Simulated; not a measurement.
# Migration path: V_Na in Na₃BrO

A Na vacancy in Na₃BrO (Pm3̄m), in a supercell of 60 atoms with charge −1. A path for a Na atom between two relaxed sites was found by the nudged elastic band method with five images, the highest of which climbs to the saddle (PBEsol). Points are images; the line only guides the eye.

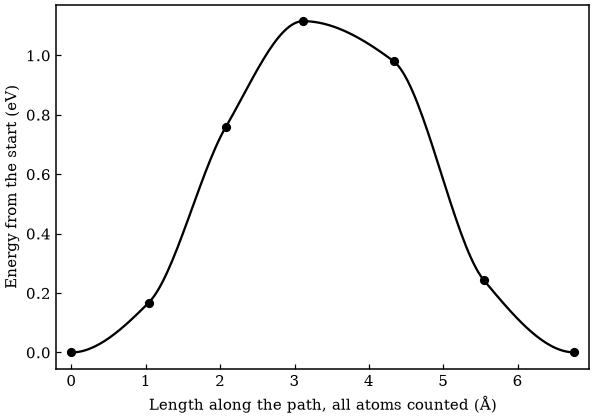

The barrier is 1.12 eV, the same both ways to within 0.01 eV. At the highest image the moving Na atom is 2.29 Å from its nearest neighbour, an O atom, against 2.26 Å at the start. With an assumed attempt frequency of 10¹³ per second, that means about 57 hops per second at 500 K. No image-charge correction is applied; it largely cancels along a path at fixed charge. Whether Na₃BrO takes this structure at room conditions isn't tested here.

Values given without a source come from calculations.

Cost of the run (nudged elastic band, PBEsol, Na35Br12O12, 59 atoms, charge -1, k-mesh 1×1×1, cutoff 420 eV): 28 s of wall time on 1 × NVIDIA GB200 (shared by up to 2 runs) with 32 threads of Arm Neoverse V2, shared host.
